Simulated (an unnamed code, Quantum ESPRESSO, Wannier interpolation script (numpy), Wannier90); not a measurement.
# MnSi: anomalous Hall and Nernst conductivities from Wannier functions, part 3 of 3

Wanted: a Wannier model of MnSi with spin–orbit coupling, checked against the run, and its Hall response.

Quantum ESPRESSO and Wannier90; PBE, plane waves, spinors with spin–orbit coupling; Wannier interpolation.

So far, Hall vector (S/cm): step 8 (Berry-phase sums) -98.3.

The database entry behind the starting cell differs from later determinations by our own check (0.1 to 0.3 % short, probably kX units), so it need not match the best structure at ambient conditions.

**9. Spin Hall conductivity by postw90**

Level of this step: PBE plane-wave DFT on spinors with spin-orbit coupling, PseudoDojo norm-conserving fully relativistic potentials; Wannier interpolation, rigid bands, intrinsic parts; majority spin along the axis (Wannier90).

postw90 gives one component by its own formula, as a check of size and sign.

Contents of w.win:

```
(the same file with)
berry = true
berry_task = shc
shc_method = qiao
berry_kmesh = 12 12 12
shc_alpha = 1
shc_beta = 2
shc_gamma = 3
kubo_adpt_smr = false
kubo_smr_fixed_en_width = 0.02
fermi_energy_min = 14.8442
fermi_energy_max = 16.8442
fermi_energy_step = 0.1
```

Started as:

```sh
$ OMP_NUM_THREADS=1 mpirun -n 8 postw90.x w > shc.out
```

What it wrote:

```text
[excerpt: banners, tables of k-points and intermediate centres left out]
                                    SYSTEM
                                    ------
                              Lattice Vectors (Ang)
                    a_1     4.548000   0.000000   0.000000
                    a_2     0.000000   4.548000   0.000000
                    a_3     0.000000   0.000000   4.548000
                   Unit Cell Volume:      94.07221  (Ang^3)
                        Reciprocal-Space Vectors (Ang^-1)
                    b_1     1.381527   0.000000   0.000000
                    b_2     0.000000   1.381527   0.000000
                    b_3     0.000000   0.000000   1.381527
 *----------------------------------------------------------------------------*
 |   Site       Fractional Coordinate          Cartesian Coordinate (Ang)     |
 +----------------------------------------------------------------------------+
 | mn   1   0.13800   0.13800   0.13800   |    0.62762   0.62762   0.62762    |
 | mn   2   0.36200   0.86200   0.63800   |    1.64638   3.92038   2.90162    |
 | mn   3   0.63800   0.36200   0.86200   |    2.90162   1.64638   3.92038    |
 | mn   4   0.86200   0.63800   0.36200   |    3.92038   2.90162   1.64638    |
 | si   1   0.84600   0.84600   0.84600   |    3.84761   3.84761   3.84761    |
 | si   2   0.65400   0.15400   0.34600   |    2.97439   0.70039   1.57361    |
 | si   3   0.34600   0.65400   0.15400   |    1.57361   2.97439   0.70039    |
 | si   4   0.15400   0.34600   0.65400   |    0.70039   1.57361   2.97439    |
 *----------------------------------------------------------------------------*
 *-------------------------------- POSTW90 -----------------------------------*
 |  Number of Wannier Functions               :               104             |
[... cut ...]
 +----------------------------------------------------------------------------+
 | Completeness relation is fully satisfied [Eq. (B1), PRB 56, 12847 (1997)]  |
 +----------------------------------------------------------------------------+
 |                  b_k Vectors (Ang^-1) and Weights (Ang^2)                  |
 |                  ----------------------------------------                  |
 |            No.         b_k(x)      b_k(y)      b_k(z)        w_b           |
 |            ---        --------------------------------     --------        |
 +----------------------------------------------------------------------------+
 |                           b_k Directions (Ang^-1)                          |
 |                           -----------------------                          |
 |            No.           x           y           z                         |
 |            ---        --------------------------------                     |
 +----------------------------------------------------------------------------+
 Reading restart information from file w.chk :
 written on   at 02:15:21 ... done
 Reading overlaps from w.mmn in get_AA_R
 Reading spin matrices from w.spn in get_SS_R : Created
 Reading spin matrices from w.spn in get_SHC_R : Created
 Reading overlaps from w.mmn in get_SHC_R
 Properties calculated in module  b e r r y
   * Spin Hall Conductivity
     Qiao's SHC (Phys.Rev.B 98.214402)
     Fermi energy scan
 Calculation started
   k-points       wall      diff
 Interpolation grid: 12 12 12
 Using fixed smearing
       fixed smearing width    0.020 eV
 Output data files related to Spin Hall conductivity:
   * w-shc-fermiscan.dat
 All done: postw90 exiting
[key lines of the parts left out:]
|  Fermi energy     :      21 steps from   14.844 to   16.844 eV             |
```

The component asked for, z:xy, has its spin off the axis of the moments.

T = 0 K, mesh [12, 12, 12]. Spin Hall conductivity, z:xy against shift of the Fermi energy, zero at the Fermi energy typed for the model:

```tsv
shift of the Fermi energy (eV)	spin Hall conductivity, z:xy ((hbar/e) S/cm)
-1.000	-716
-0.900	-423
-0.800	-334
-0.700	-238
-0.600	-127
-0.500	-300
-0.400	43.4
-0.300	-69.7
-0.200	11.9
-0.100	-52.5
0.000	-32.3
0.100	-386
0.200	-801
0.300	-127
0.400	47.4
0.500	44.5
0.600	-13.5
0.700	-6.7
0.800	-16.3
0.900	-41.8
1.000	5.3
```

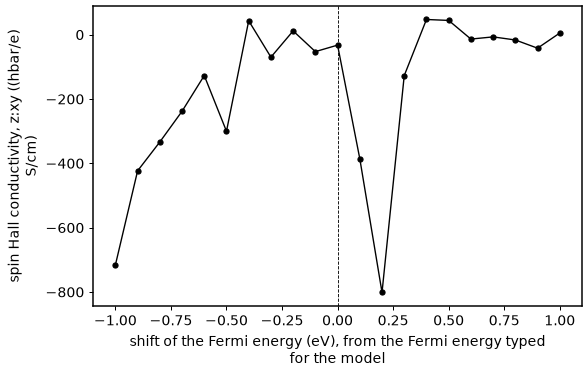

Spin Hall conductivity, z:xy, plotted against shift of the Fermi energy.

The scan is centred on the Fermi energy typed for the model. At zero temperature and on this coarse mesh it is a rough check: at zero shift it gives -32.3, and the dense sum at 300 K gave -20.9 for this component, at a Fermi energy moved by -33 meV.

**10. Summary of results**

```
state                                             : ferromagnetic
anomalous Hall conductivity at 300 K (yz, zx, xy) : -98, -98, -98 S/cm
anomalous Nernst conductivity at 300 K            : -0.19, -0.19, -0.19 A/(m K), in doubt
Wannier functions                                 : 104, miss along the path 14 meV r.m.s. near the Fermi energy
```

At 300 K the intrinsic Hall conductivity along the spin axis is -170 S/cm (in doubt, see below). In doubt: the Hall value (on the coarsest mesh the averaging over the point group removed a part that isn't small against it) and the Nernst value (the coarsest mesh lies far off, so two meshes alone agree). A shift of the Fermi energy by ±0.1 eV moves the largest component between -128 and -85.9 S/cm. The curvature on the map reaches about 109 Å². The search found 23 touching points with a Chern number within 0.2 eV of the Fermi energy; their charges sum to -1, so the list is not whole. No headline spin Hall value is taken, since the listed components don't have their spin along these moments. Only the intrinsic part is computed; wherever there are carriers, scattering adds side-jump and skew parts of either sign. The moments ended far under the typed ones, so the state and its Hall response may hang strongly on the settings.

[Logs and program files are shortened in this print: banners, set-up blocks, solver, clock and traceback lines can be left out without a mark of their own.]

[Logs are printed without paths, hosts, clocks, repeated set-up lines and the standing remarks that a program may print on its own settings, such as how far it seeks lower states.]

[Hosts, paths, dates, database ids (printed as entryN), source tags and the programs' standing remarks are cut or masked in the printed files.]

[Where a cell is said to come from a database of computed structures, the database is the Materials Project.]

[Lattice constants of own cells that a recipe calls measured were typed without a cited source.]

[This study's Quantum ESPRESSO runs used version 7.5.]
